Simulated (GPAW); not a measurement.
The Cl K edge of atom 3 in CsCdCl3 (Pm-3m), with 2 Cd at 2.60 Å (linear, site symmetry 4/mmm), was computed in 3 ways: excited-electron core hole (neutral cell), full core hole (charged cell) and no core hole. Program and functional: GPAW, LDA, Gaussian full width 0.9 eV up to 4 eV, rising linearly to 3.5 eV at 25 eV; cells of 5 and 10 atoms (the run without a hole in the smaller).

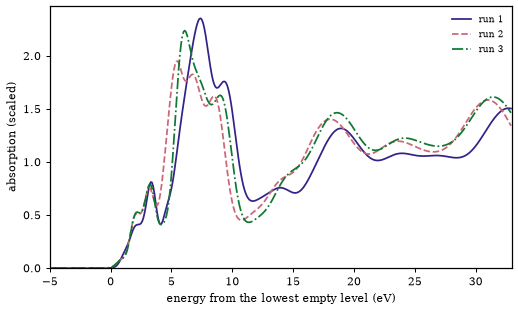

Each run is counted from its own lowest empty level or Fermi level and scaled to a mean of 1 over its first 20 eV.

The database entry behind the starting cell is an old determination (1928), so it need not match the best structure at ambient conditions.

Question: Which run is which?

Run 1: no core hole (area from −2 to 6 eV 3.1, main maxima 3.3 eV (0.81), 7.4 eV (2.35), 9.3 eV (1.76) and 18.9 eV (1.32)). Run 2: excited-electron core hole (neutral cell) (area from −2 to 6 eV 4.6, main maxima 3.2 eV (0.76), 5.5 eV (1.95), 6.7 eV (1.82), 8.5 eV (1.62) and 18.1 eV (1.40)). Run 3: full core hole (charged cell) (area from −2 to 6 eV 3.7, main maxima 3.2 eV (0.79), 6.1 eV (2.24), 9.0 eV (1.63) and 18.6 eV (1.46)). With each curve scaled to its own mean, the area from −2 to 6 eV with the hole is 4.6 against 3.1, and the centre of weight from −1 to 20 eV moves by +0.1 eV: the hole pulls the absorber's empty states down.

Measured cost of this study's runs, whether or not they are used above (GPAW, LDA, CsCdCl3, cutoff 430 eV), all on 4 MPI ranks of Intel Xeon Platinum 8375C at 2.90GHz (Ice Lake), shared host:

| run | atoms | k-mesh | spectrum's k-mesh | empty bands | core hole | wall time |
| --- | --- | --- | --- | --- | --- | --- |
| SCF | 5 | 5×5×5 | – | – | – | 8.2 s |
| core-level spectrum | 5 | 5×5×5 | 4×4×4 | 87 | – | 23 s |
| core-level spectrum | 10 | 3×3×3 | 4×4×4 | 170 | FCH | 1.8 min |
| core-level spectrum | 10 | 3×3×3 | 4×4×4 | 170 | XCH | 1.7 min |

[Hosts, paths, dates, database ids (printed as entryN), source tags and the programs' standing remarks are cut or masked in the printed files.]

[Lists of maxima count a maximum above −3 eV only where it reaches 4 % of the highest in the window and stands out from its surroundings by 2 % of it (1.5 % where it reaches 55 %); shoulders and weaker maxima are passed over, and of the rest the first, up to two pre-edge ones and the few strongest are named.]
